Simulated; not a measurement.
**A series of single points on Pt**

System: Pt (Fm-3m, 1 atom in the cell).
Method: Kohn-Sham DFT of a periodic cell, rPW86-PBE with rVV10, built-in PAW, no spin polarisation.

The 6 runs differ only in the geometry, by an even scaling of the cell at fixed fractional positions. The structure derives from an entry of the Crystallography Open Database.

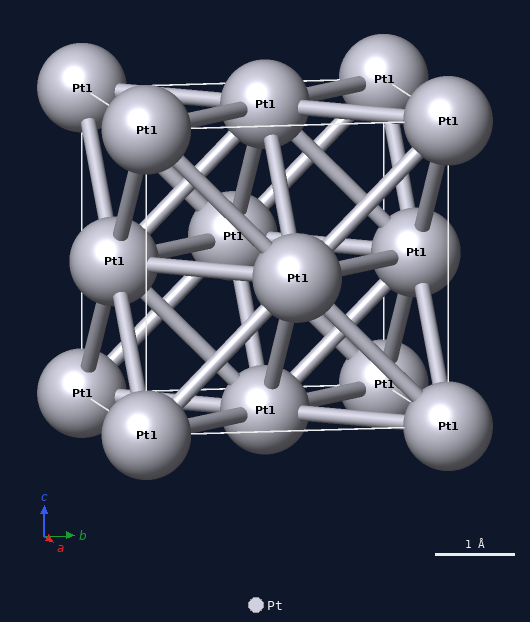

Figure 1. The structure of run 4 (ball-and-stick view of the cell 4 times as large as that of the calculation, set on its symmetry axes, seen slightly off an axis; atoms are numbered from 1 in the order of the input).

### Input of run 4
```yaml
crystal:
  lattice:
    - [0.0, 1.9738864712, 1.9738864712]
    - [1.9738864712, 0.0, 1.9738864712]
    - [1.9738864712, 1.9738864712, 0.0]
  atoms:
    - { symbol: Pt, position: [0.0, 0.0, 0.0] }
hamiltonian:
  xc: { exchange: rpw86, correlation: pbe }
  pseudopotentials: { kind: paw }
  dispersion: rvv10
kpoints:
  mp_grid: { grid: [12, 12, 12] }
scf:
  occupations: { method: fermi_dirac, width: 0.05 }
output:
  forces: true
  stress: true
  eigenvalues: true
```

Command:
```bash
dft run input.yaml --threads 2 --pin off --max-ram 5120MiB --backend cpu --events-out ev --progress --plain --runs-dir out
```

Lattice vectors (Å) and fractional positions of run 4:
```
   0.000000    1.973886    1.973886
   1.973886    0.000000    1.973886
   1.973886    1.973886    0.000000
Pt  0.000000  0.000000  0.000000
```

Run 3 differs from it as follows:
```diff
-    - [0.0, 1.9738864712, 1.9738864712]
-    - [1.9738864712, 0.0, 1.9738864712]
-    - [1.9738864712, 1.9738864712, 0.0]
+    - [0.0, 1.9609, 1.9609]
+    - [1.9609, 0.0, 1.9609]
+    - [1.9609, 1.9609, 0.0]
```

### Results, with one run withheld

```csv
run,volume per atom (Å³),"free energy per atom, from the lowest run given (meV)",pressure (GPa)
1,14.477,156.71,33.87
2,14.778,100.46,26.04
3,15.080,?,?
4,15.381,28.16,12.88
5,15.683,9.18,7.37
6,15.985,0.00,2.48
```

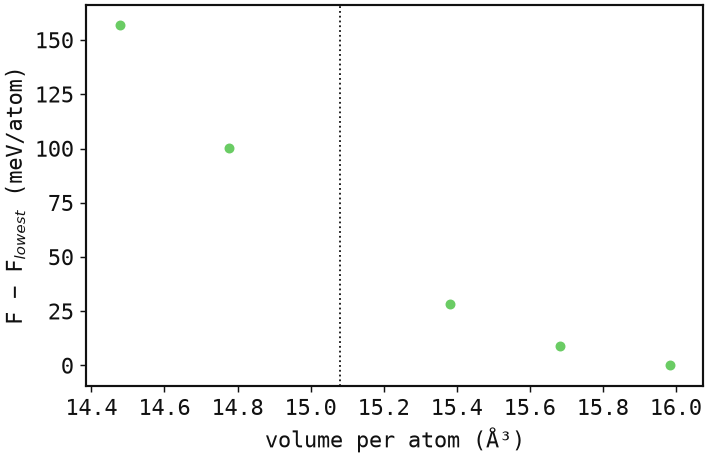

Figure 2. Free energy per atom of the runs given; the dotted line marks run 3.

Estimate the energy of run 3 from the others.

A cubic polynomial in V^(−2/3) (the Birch–Murnaghan form), fitted to the 5 runs given, misses them by at most 0.01 meV per atom. With x = V^(−2/3) − 0.16266 Å⁻², it reads F = 40.389 + 13701 x + 1.1563e+06 x² + 4.9414e+06 x³ (meV per atom). At run 3 it gives 58.05 meV per atom, and the run itself gives 58.11. The slope of the fit gives a pressure −dF/dV of 19.07 GPa there, and the run prints 19.07 GPa. The fit has no minimum inside this range.

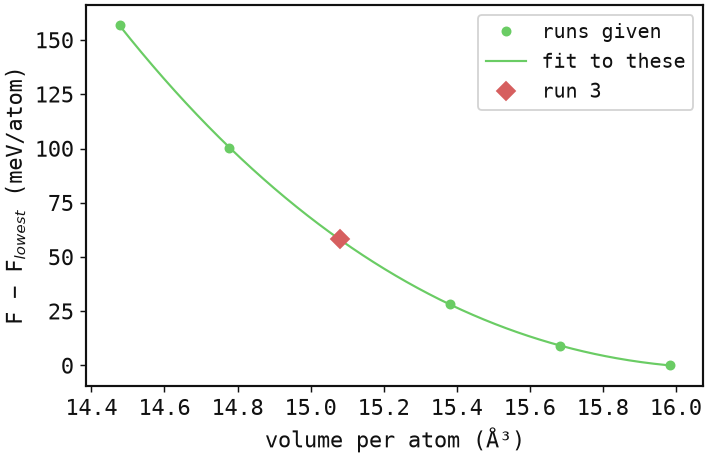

Figure 3. The fit and the withheld run.

### Output, shortened to warnings, some set-up lines, iterations and results (run 3)
```
Basis set: ecut = 420 eV, 283 PW (Γ), exchange–correlation on 48×48×48 points (8 copies of the dense FFT grid, shifted against one another)
Symmetry: 48 space group operations
k-points: 72 of 1728
Initial density: superposition of atomic densities (neutral atoms: chi_scale 0, normalization atom), corrected by the library's trained network
[...]
SCF iter   1: F=—  HF=-12593.737229 eV  |F-HF|=—  |Δ(HF+E_count)|=         —  Δρ=8.55e-3  dr2=6.10e-3  ethr=1.77e-3  ⟨swp⟩=5.1  Hψ=5127  notcnv=0
SCF iter   2: F=—  HF=-12593.736372 eV  |F-HF|=—  |Δ(HF+E_count)|=   8.57e-4  Δρ=3.69e-3  dr2=8.92e-4  ethr=3.39e-5  ⟨swp⟩=2.2  Hψ=1899  notcnv=0
SCF iter   3: F=—  HF=-12593.736511 eV  |F-HF|=—  |Δ(HF+E_count)|=   1.39e-4  Δρ=4.98e-4  dr2=1.12e-5  ethr=4.96e-6  ⟨swp⟩=2.4  Hψ=1490  notcnv=0
SCF iter   4: F=—  HF=-12593.736544 eV  |F-HF|=—  |Δ(HF+E_count)|=   3.34e-5  Δρ=4.77e-5  dr2=1.28e-7  ethr=6.24e-8  ⟨swp⟩=2.0  Hψ=1534  notcnv=0
SCF iter   5: F=-12593.736545 eV  HF=-12593.736545 eV  |F-HF|=1.39e-9  |Δ(HF+E_count)|=   2.34e-7  Δρ=1.15e-5  dr2=1.17e-8  ethr=7.12e-10  ⟨swp⟩=2.0  Hψ=1310  notcnv=0
SCF iter   6: F=-12593.736545 eV  HF=-12593.736545 eV  |F-HF|=6.71e-10  |Δ(HF+E_count)|=   6.62e-9  Δρ=1.97e-6  dr2=1.27e-10  ethr=6.53e-11  ⟨swp⟩=2.0  Hψ=2919  notcnv=0
SCF 1 converged in 6 iterations: F = -12593.736545 eV  dr2 = 1.27e-10
SCF converged after 6 iterations
Free energy (F): -12593.736545 eV
Harris-Foulkes:  -12593.736545 eV  (|F-HF|=6.71e-10)
Internal energy: -12593.721177 eV  (E = F + TS)
E sigma→0 (E₀):  -12593.728861 eV
Entropy (-TS):   -0.015368 eV (-15.368 meV/atom)
Fermi energy:    23.709380 eV
--- Per-component energies (eV) ---
  E_band       = -122.563921
  E_kinetic    = 638.400429
  E_local      = -1451.461625  (includes V_loc(G=0)·N_el)
  E_nonlocal   = 191.023552
  E_hartree    = 541.967197
  E_xc         = -256.525222
  E_vxc        = -303.129314  (∫ρ·V_xc dr)
  E_paw        = -9529.839877  (= ΣΔE_a)
  E_vpaw       = -281.331506  (= ΣTr[D̂ρ^β])
  E_aug_tail   = 0.000206  (compensation charges beyond the density's cutoff)
  E_ewald      = -2727.141345
  E_core_change = -0.144493  (= ΣΔE_core)
  E_smearing   = -0.015368  (= −TS)
  E_closure    = -0.000000  (closes the sum)
  Σ components = -12593.736545   (vs F -12593.736545, Δ=0.00e0)
--- Forces (eV/Å), atoms counted from 1 ---
  atom   1  Pt    -0.00000000    -0.00000000     0.00000000
  max |Σ_I F_I| component: 1.56e-31 eV/Å
--- Stress (GPa, compression-positive) ---
       19.074973       0.000000      -0.000000
        0.000000      19.074973      -0.000000
       -0.000000       0.000000      19.074973
  P = ⅓ Tr σ = 19.0750 GPa (190.750 kbar)
```

Notes: Points of doubt noted for this run: forces on files of another functional. Spin–orbit coupling is left out, which matters for Pt.

Cost: 6 timed runs behind this took 0.75 to 0.76 s of wall time each (median 0.76 s), on 2 threads of Arm Neoverse V2. The hosts were shared, so the times are rough. The program was a development build.
